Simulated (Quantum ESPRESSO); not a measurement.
**CsLiMoO4 (F-43m): modes at Γ and the response to a field**

Which modes does CsLiMoO4 (F-43m) have at the zone centre?

Calculated with Quantum ESPRESSO 7.5; DFT LDA, scalar-relativistic, plane waves, PseudoDojo norm-conserving pseudopotentials.

## 1. The structure

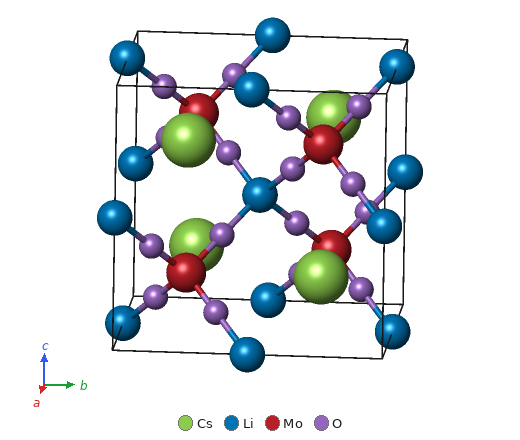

The cell as given, slightly off an axis (caesium green, lithium blue, molybdenum red, oxygen purple). This picture shows the conventional cell, with its axes. Some periodic images of atoms are drawn too.

## 2. A first look

A cheap run with smearing and empty bands tells whether the crystal has a gap, which decides between fixed occupations and smearing later on.

Input file probe.in:

```
&CONTROL
  calculation = 'scf'
  prefix      = 'x'
  outdir      = './tmp'
  pseudo_dir  = './pseudo'
  tprnfor     = .true.
  tstress     = .true.
  verbosity   = 'high'
/
&SYSTEM
  ibrav       = 0
  nat         = 7
  ntyp        = 4
  ecutwfc     = 84.0
  occupations = 'smearing'
  smearing    = 'gaussian'
  degauss     = 0.01
/
&ELECTRONS
  conv_thr         = 1.0d-07
  mixing_beta      = 0.7
  electron_maxstep = 100
/
ATOMIC_SPECIES
 Cs    132.9055  Cs.upf
 Li      6.9400  Li.upf
 Mo     95.9500  Mo.upf
 O      15.9990  O.upf
CELL_PARAMETERS angstrom
    -4.196030970    0.000000000    4.196030970
     0.000000000    4.196030970    4.196030970
    -4.196030970    4.196030970    0.000000000
ATOMIC_POSITIONS crystal
 Cs     0.750000000   0.750000000   0.750000000
 Li     0.500000000   0.500000000   0.500000000
 Mo     0.250000000   0.250000000   0.250000000
 O      0.886367480   0.371210840   0.371210840
 O      0.371210840   0.886367480   0.371210840
 O      0.371210840   0.371210840   0.371210840
 O      0.371210840   0.371210840   0.886367480
K_POINTS automatic
 4 4 4 0 0 0
```

Launch:

```bash
> OMP_NUM_THREADS=1 mpirun -n 4 pw.x -nk 4 -in probe.in > probe.out
```

Output:

```text
[banners, grids, parts of the stress and lines that vanish by symmetry left out]
Program PWSCF v.7.5
     Message from routine setup:
     using ibrav=0 with symmetry is DISCOURAGED, use correct ibrav instead
[...]
kinetic-energy cutoff     =      84.0000  Ry
     charge density cutoff     =     336.0000  Ry
     scf convergence threshold =      1.0E-07
[...]
Exchange-correlation= SLA  PW   NOGX NOGC
                           (   1   4   0   0   0   0   0)
[...]
24 Sym. Ops. (no inversion) found
[...]
(     0          1          0      )
                  (     0          0          1      )
[...]
(  0.0000000  1.0000000  0.0000000 )
                  ( -0.0000000 -0.0000000  1.0000000 )
[...]
(     1          0         -1      )
                  (     0          0         -1      )
[...]
number of k points=     8  Gaussian smearing, width (Ry)=  0.0100
[...]
End of self-consistent calculation
[...]
the Fermi energy is     5.4839 ev
!    total energy              =    -334.37258133 Ry
[...]
convergence has been achieved in   9 iterations
[...]
atom    1 type  1   force =     0.00000000   -0.00000000   -0.00000000
     atom    2 type  2   force =     0.00000000    0.00000000    0.00000000
     atom    3 type  3   force =     0.00000000    0.00000000   -0.00000000
     atom    4 type  4   force =    -0.00147691   -0.00147691    0.00147691
     atom    5 type  4   force =     0.00147691    0.00147691    0.00147691
     atom    6 type  4   force =     0.00147691   -0.00147691   -0.00147691
     atom    7 type  4   force =    -0.00147691    0.00147691   -0.00147691
[...]
Total force =     0.005116     Total SCF correction =     0.000609
[...]
total   stress  (Ry/bohr**3)                   (kbar)     P=      -20.13
[...]
XML data file, charge density, pseudopotentials, collected wavefunctions

   JOB DONE.
```

The job ended after 25 s (4 MPI ranks of Arm Neoverse V1, shared host; 99 s of CPU time).

Read from the output:

```yaml
volume_per_atom: 21.11 Å³
pressure: -2.013 GPa
gap_on_the_k_mesh: 4.433 eV
```

A gap of 4.4 eV opens on this mesh, so the crystal is taken as an insulator; the start stands at -2.0 GPa.

## 3. Relaxing the cell and atoms

The relaxation runs at a cutoff a fifth above that of the response, since stress converges more slowly with the basis than frequencies do. Forces and stress are brought to rest with tight thresholds.

Input file relax.in:

```
&CONTROL
  calculation   = 'vc-relax'
  prefix        = 'x'
  outdir        = './tmp'
  pseudo_dir    = './pseudo'
  tprnfor       = .true.
  tstress       = .true.
  forc_conv_thr = 2.0d-05
  etot_conv_thr = 1.0d-07
  nstep         = 40
/
&SYSTEM
  ibrav       = 0
  nat         = 7
  ntyp        = 4
  ecutwfc     = 101
  occupations = 'fixed'
  nbnd        = 27
/
&ELECTRONS
  conv_thr         = 1.0d-11
  mixing_beta      = 0.7
  electron_maxstep = 100
/
&IONS
/
&CELL
  press_conv_thr = 0.2
/
ATOMIC_SPECIES
 Cs    132.9055  Cs.upf
 Li      6.9400  Li.upf
 Mo     95.9500  Mo.upf
 O      15.9990  O.upf
CELL_PARAMETERS angstrom
    -4.196030970    0.000000000    4.196030970
     0.000000000    4.196030970    4.196030970
    -4.196030970    4.196030970    0.000000000
ATOMIC_POSITIONS crystal
 Cs     0.750000000   0.750000000   0.750000000
 Li     0.500000000   0.500000000   0.500000000
 Mo     0.250000000   0.250000000   0.250000000
 O      0.886367480   0.371210840   0.371210840
 O      0.371210840   0.886367480   0.371210840
 O      0.371210840   0.371210840   0.371210840
 O      0.371210840   0.371210840   0.886367480
K_POINTS automatic
 4 4 4 0 0 0
```

Launch:

```bash
> OMP_NUM_THREADS=1 mpirun -n 4 pw.x -nk 4 -in relax.in > relax.out
```

Output:

```text
[banners, grids, parts of the stress and lines that vanish by symmetry left out]
[banner, memory and clock lines left out]
Program PWSCF v.7.5

[...]
kinetic-energy cutoff     =     101.0000  Ry
     charge density cutoff     =     404.0000  Ry
     scf convergence threshold =      1.0E-11
[...]
energy convergence thresh.=      1.0E-07
     force convergence thresh. =      2.0E-05
     press convergence thresh. =      2.0E-01
     Exchange-correlation= SLA  PW   NOGX NOGC
                           (   1   4   0   0   0   0   0)
[...]
24 Sym. Ops. (no inversion) found
[...]
number of k points=     8
[...]
End of self-consistent calculation
[...]
highest occupied, lowest unoccupied level (ev):     1.7321    6.1647
!    total energy              =    -334.37268961 Ry
[...]
convergence has been achieved in  17 iterations
[...]
atom    1 type  1   force =     0.00000000    0.00000000    0.00000000
     atom    2 type  2   force =     0.00000000    0.00000000    0.00000000
     atom    3 type  3   force =     0.00000000    0.00000000    0.00000000
     atom    4 type  4   force =    -0.00149501   -0.00149501    0.00149501
     atom    5 type  4   force =     0.00149501    0.00149501    0.00149501
     atom    6 type  4   force =     0.00149501   -0.00149501   -0.00149501
     atom    7 type  4   force =    -0.00149501    0.00149501   -0.00149501
     Total force =     0.005179     Total SCF correction =     0.000003
[...]
total   stress  (Ry/bohr**3)                   (kbar)     P=      -19.88
[...]
number of bfgs steps    =   0
[...]
CELL_PARAMETERS (angstrom)
[...]
ATOMIC_POSITIONS (crystal)
Cs               0.7500000000        0.7500000000        0.7500000000
Li               0.5000000000        0.5000000000        0.5000000000
Mo               0.2500000000        0.2500000000        0.2500000000
O                0.8866502912        0.3711165696        0.3711165696
[...]
New effective cutoffs (rho, wfc):  406.48  101.66
[...]
End of self-consistent calculation
[...]
highest occupied, lowest unoccupied level (ev):     1.8049    6.3088
!    total energy              =    -334.37367794 Ry
[...]
convergence has been achieved in  12 iterations
[...]
atom    1 type  1   force =     0.00000000    0.00000000   -0.00000000
     atom    2 type  2   force =     0.00000000   -0.00000000    0.00000000
     atom    3 type  3   force =     0.00000000    0.00000000   -0.00000000
     atom    4 type  4   force =     0.00580651    0.00580651   -0.00580651
     atom    5 type  4   force =    -0.00580651   -0.00580651   -0.00580651
     atom    6 type  4   force =    -0.00580651    0.00580651    0.00580651
     atom    7 type  4   force =     0.00580651   -0.00580651    0.00580651
     Total force =     0.020114     Total SCF correction =     0.000004
[...]
total   stress  (Ry/bohr**3)                   (kbar)     P=      -10.02
[...]
number of bfgs steps    =   1
[...]
CELL_PARAMETERS (angstrom)
[...]
ATOMIC_POSITIONS (crystal)
[...]
New effective cutoffs (rho, wfc):  411.81  102.99
[...]
End of self-consistent calculation
[...]
highest occupied, lowest unoccupied level (ev):     1.9572    6.4876
!    total energy              =    -334.37510204 Ry
[...]
convergence has been achieved in  11 iterations
[...]
total   stress  (Ry/bohr**3)                   (kbar)     P=        3.00
[...]
number of bfgs steps    =   3
[...]
CELL_PARAMETERS (angstrom)
[...]
ATOMIC_POSITIONS (crystal)
[...]
New effective cutoffs (rho, wfc):  417.69  104.46
[...]
End of self-consistent calculation
[...]
highest occupied, lowest unoccupied level (ev):     2.1353    6.6226
!    total energy              =    -334.37598232 Ry
[...]
convergence has been achieved in   9 iterations
[...]
Total force =     0.001751     Total SCF correction =     0.000006
[...]
total   stress  (Ry/bohr**3)                   (kbar)     P=        0.62
[...]
number of bfgs steps    =   4
[...]
CELL_PARAMETERS (angstrom)
[...]
ATOMIC_POSITIONS (crystal)
[...]
New effective cutoffs (rho, wfc):  417.58  104.43
[...]
End of self-consistent calculation
[...]
highest occupied, lowest unoccupied level (ev):     2.1323    6.6150
!    total energy              =    -334.37598388 Ry
[...]
convergence has been achieved in   9 iterations
[...]
Total force =     0.000013     Total SCF correction =     0.000001
[...]
total   stress  (Ry/bohr**3)                   (kbar)     P=        0.00
[...]
number of bfgs steps    =   5
[...]
small trust_radius: resetting bfgs history
[...]
CELL_PARAMETERS (angstrom)
[...]
ATOMIC_POSITIONS (crystal)
[...]
New effective cutoffs (rho, wfc):  417.58  104.43
[...]
End of self-consistent calculation
[...]
highest occupied, lowest unoccupied level (ev):     2.1323    6.6149
!    total energy              =    -334.37598388 Ry
[...]
convergence has been achieved in   5 iterations
[...]
atom    7 type  4   force =    -0.00000068    0.00000068   -0.00000068
     Total force =     0.000002     Total SCF correction =     0.000000
[...]
total   stress  (Ry/bohr**3)                   (kbar)     P=       -0.00
[...]
bfgs converged in   7 scf cycles and   6 bfgs steps
[...]
End of BFGS Geometry Optimization
     Final enthalpy           =    -334.3759838769 Ry
     File ./tmp/x.bfgs deleted, as requested
[...]
CELL_PARAMETERS (angstrom)
[...]
ATOMIC_POSITIONS (crystal)
[...]
O                0.3727156598        0.3727156598        0.3727156598
O                0.3727156598        0.3727156598        0.8818530205
[...]
Final scf calculation at the relaxed structure.
[...]
kinetic-energy cutoff     =     101.0000  Ry
     charge density cutoff     =     404.0000  Ry
     scf convergence threshold =      1.0E-13
[...]
press convergence thresh. =      2.0E-01
     Exchange-correlation= SLA  PW   NOGX NOGC
                           (   1   4   0   0   0   0   0)
[...]
24 Sym. Ops. (no inversion) found
[...]
number of k points=     8
[...]
End of self-consistent calculation
[...]
highest occupied, lowest unoccupied level (ev):     2.1323    6.6149
!    total energy              =    -334.37597288 Ry
[...]
convergence has been achieved in  20 iterations
[...]
atom    1 type  1   force =     0.00000000    0.00000000    0.00000000
     atom    2 type  2   force =     0.00000000    0.00000000    0.00000000
     atom    3 type  3   force =     0.00000000    0.00000000   -0.00000000
     atom    4 type  4   force =    -0.00000027   -0.00000027    0.00000027
     atom    5 type  4   force =     0.00000027    0.00000027    0.00000027
     atom    6 type  4   force =     0.00000027   -0.00000027   -0.00000027
     atom    7 type  4   force =    -0.00000027    0.00000027   -0.00000027
     Total force =     0.000001     Total SCF correction =     0.000000
[...]
total   stress  (Ry/bohr**3)                   (kbar)     P=       -0.01
[...]
XML data file, charge density, pseudopotentials, collected wavefunctions
```

The job ended after 3.8 min (4 MPI ranks).

Relaxation path:

| step | energy less that of the first step (eV) | largest force (eV/Å) | pressure (GPa) | volume (Å³) |
| --- | --- | --- | --- | --- |
| 1 | 0.0000 | 0.0666 | -1.99 | 147.76 |
| 2 | -0.0134 | 0.2586 | -1.00 | 146.26 |
| 3 | -0.0328 | 0.3373 | -0.15 | 143.43 |
| 4 | -0.0443 | 0.1194 | 0.30 | 140.27 |
| 5 | -0.0448 | 0.0225 | 0.06 | 140.41 |
| 6 | -0.0448 | 0.0002 | 0.00 | 140.47 |
| 7 | -0.0448 | 0.0000 | 0.00 | 140.47 |
| 8 | -0.0447 | 0.0000 | 0.00 | 140.47 |

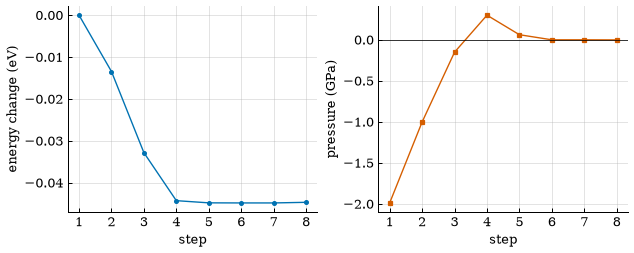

Energy and pressure along the relaxation.

| conventional cell, symmetrised | before | after | change |
| --- | --- | --- | --- |
| a (Å) | 8.392 | 8.252 | -1.7 % |
| b (Å) | 8.392 | 8.252 | -1.7 % |
| c (Å) | 8.392 | 8.252 | -1.7 % |
| volume (Å³/atom) | 21.11 | 20.07 | -4.9 % |

The atoms that moved most (Å, as changes of fractional coordinates times the final cell):

| atom | dx | dy | dz | length |
| --- | --- | --- | --- | --- |
| O6 | -0.012 | 0.012 | 0.012 | 0.022 |
| O5 | -0.012 | -0.012 | -0.012 | 0.022 |
| O7 | 0.012 | -0.012 | 0.012 | 0.022 |
| O4 | 0.012 | 0.012 | -0.012 | 0.022 |

Final coordinates:

```cif
data_structure
_symmetry_space_group_name_H-M 'P 1'
_symmetry_Int_Tables_number 1
_cell_length_a 5.8349
_cell_length_b 5.8349
_cell_length_c 5.8349
_cell_angle_alpha 60.000
_cell_angle_beta 60.000
_cell_angle_gamma 60.000
_cell_volume 140.47
loop_
_atom_site_label
_atom_site_type_symbol
_atom_site_fract_x
_atom_site_fract_y
_atom_site_fract_z
_atom_site_occupancy
Cs1 Cs 0.75000 0.75000 0.75000 1
Li2 Li 0.50000 0.50000 0.50000 1
Mo3 Mo 0.25000 0.25000 0.25000 1
O4 O 0.88185 0.37272 0.37272 1
O5 O 0.37272 0.88185 0.37272 1
O6 O 0.37272 0.37272 0.37272 1
O7 O 0.37272 0.37272 0.88185 1
```

The last row of the table of steps is pw.x's closing run on a basis chosen anew for the final cell, so its energy can jump.

Numbers from this step:

| Property | Result |
| --- | --- |
| volume per atom | 20.07 Å³ |
| pressure | -0.001 GPa |
| gap on the k-mesh | 4.483 eV |

The volume changes by -4.9 % from the cell with which this run began.

## 4. Self-consistent run for the response

The response is built on this ground state, so it is converged far tighter than an energy would need. With a gap, occupations are fixed, which also allows the response to an electric field.

Input file scf.in:

```
&CONTROL
  calculation = 'scf'
  prefix      = 'x'
  outdir      = './tmp'
  pseudo_dir  = './pseudo'
  tprnfor     = .true.
  tstress     = .true.
/
&SYSTEM
  ibrav       = 0
  nat         = 7
  ntyp        = 4
  ecutwfc     = 84.0
  occupations = 'fixed'
  nbnd        = 27
/
&ELECTRONS
  conv_thr         = 1.0d-12
  mixing_beta      = 0.7
  electron_maxstep = 100
/
ATOMIC_SPECIES
 Cs    132.9055  Cs.upf
 Li      6.9400  Li.upf
 Mo     95.9500  Mo.upf
 O      15.9990  O.upf
CELL_PARAMETERS angstrom
    -4.125894309    0.000000000    4.125894309
     0.000000000    4.125894309    4.125894309
    -4.125894309    4.125894309    0.000000000
ATOMIC_POSITIONS crystal
 Cs     0.750000000   0.750000000   0.750000000
 Li     0.500000000   0.500000000   0.500000000
 Mo     0.250000000   0.250000000   0.250000000
 O      0.881853021   0.372715660   0.372715660
 O      0.372715660   0.881853021   0.372715660
 O      0.372715660   0.372715660   0.372715660
 O      0.372715660   0.372715660   0.881853021
K_POINTS automatic
 4 4 4 0 0 0
```

Launch:

```bash
> OMP_NUM_THREADS=1 mpirun -n 4 pw.x -nk 4 -in scf.in > scf.out
```

Output:

```text
[banners, grids, parts of the stress and lines that vanish by symmetry left out]
[banner, memory and clock lines left out]
Program PWSCF v.7.5

[...]
kinetic-energy cutoff     =      84.0000  Ry
     charge density cutoff     =     336.0000  Ry
     scf convergence threshold =      1.0E-12
[...]
Exchange-correlation= SLA  PW   NOGX NOGC
                           (   1   4   0   0   0   0   0)
[...]
24 Sym. Ops. (no inversion) found
[...]
number of k points=     8
[...]
End of self-consistent calculation
[...]
highest occupied, lowest unoccupied level (ev):     2.1323    6.6150
!    total energy              =    -334.37586483 Ry
[...]
convergence has been achieved in  17 iterations
[...]
atom    1 type  1   force =     0.00000000    0.00000000    0.00000000
     atom    2 type  2   force =    -0.00000000    0.00000000   -0.00000000
     atom    3 type  3   force =     0.00000000    0.00000000    0.00000000
     atom    4 type  4   force =     0.00000256    0.00000256   -0.00000256
     atom    5 type  4   force =    -0.00000256   -0.00000256   -0.00000256
     atom    6 type  4   force =    -0.00000256    0.00000256    0.00000256
     atom    7 type  4   force =     0.00000256   -0.00000256    0.00000256
     Total force =     0.000009     Total SCF correction =     0.000001
[...]
total   stress  (Ry/bohr**3)                   (kbar)     P=       -0.20
[...]
XML data file, charge density, pseudopotentials, collected wavefunctions
```

Elapsed: 33 s, on 4 MPI ranks; 2.2 min of CPU time.

Read from the output:

```
pressure : -0.02 GPa
```

The cell stands at -0.02 GPa, close enough for phonons.

(Part 1 of 3 ends here.)

[Host names and launcher messages were left out of these logs when they were recorded.]

[Logs are printed without paths, hosts, clocks, repeated set-up lines and the standing remarks that a program may print on its own settings, such as how far it seeks lower states.]

[Hosts, paths, dates, database ids (printed as entryN), source tags and the programs' standing remarks are cut or masked in the printed files.]
